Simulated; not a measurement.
# GdTlTe₂: which moments are parallel?

GdTlTe₂ (space group R3̄m, No. 166). Collinear spins, LDA+U. Arrows show the moments; their direction in space is only a way to draw them. Other atoms are drawn small. Thin lines mark a cell that repeats in the calculation.

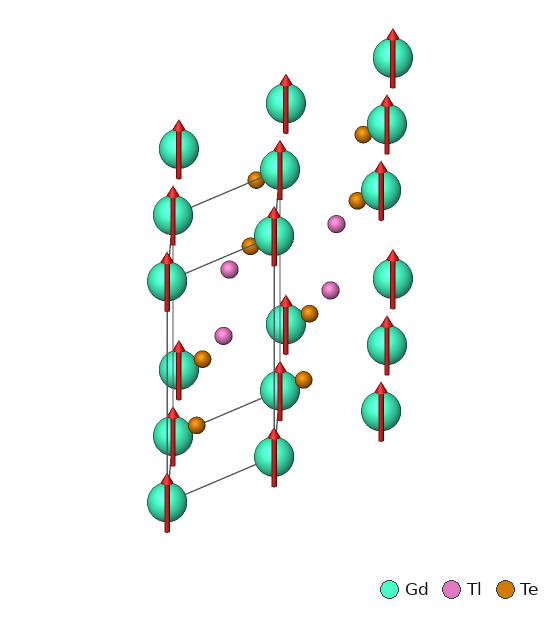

The Gd atoms carry 7.05 μB each, as the program attributes them to the atoms. The cell that ran holds one such atom, so the moments of all Gd atoms are parallel by construction. Whether this order is the lowest in energy takes runs of other orders to tell.

Measured cost: 13 s on 4 threads of Arm Neoverse V2, shared host (SCF, LDA+U, spin-polarised, GdTlTe2, 4 atoms, k-mesh 8×8×8, cutoff 420 eV).
